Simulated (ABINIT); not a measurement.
# Phonon dispersion of K

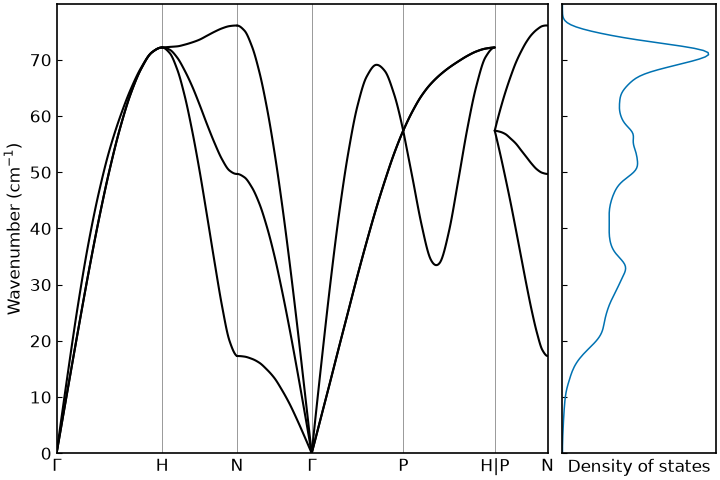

K, cubic, space group Im3̄m (No. 229), a = 5.292 Å. The phonons were computed with PBE in ABINIT from force constants that density-functional perturbation theory gave on 4 × 4 × 4 wavevectors (a plane-wave cutoff of 898 eV and 8 × 8 × 8 k-points), at the computed lattice constants. The density of states is smoothed a little.

The highest frequency on these lines is 76.1 cm⁻¹, at N. Half of the modes lie below 52.0 cm⁻¹, and the density of states is highest near 71.0 cm⁻¹. Along Γ–P, for example, the two lowest branches coincide: they are the transverse acoustic pair, which reaches 57.4 cm⁻¹ at P.

| point | frequencies (cm⁻¹) |
| --- | --- |
| Γ | 0.0 (3×) |
| H | 72.2 (3×) |
| N | 17.3, 49.7, 76.1 |
| P | 57.4 (3×) |

Measured cost of this study's runs, whether or not they are used above (ABINIT, PBE, K, 1 atom, k-mesh 8×8×8, cutoff 33 Ha), on shared hosts:

| run | q-mesh | hardware | wall time |
| --- | --- | --- | --- |
| single point | – | 4 MPI ranks of Intel Xeon at 2.70GHz | 23 s |
| phonons by linear response | 4×4×4 | 4 MPI ranks of Intel Xeon at 2.70GHz | 41 min |
| phonon dispersion | 4×4×4 | 1 thread of Intel Xeon at 2.70GHz | 0.7 s |

Each time is that of one step. Some steps read the files of earlier runs, which need not all be listed here.
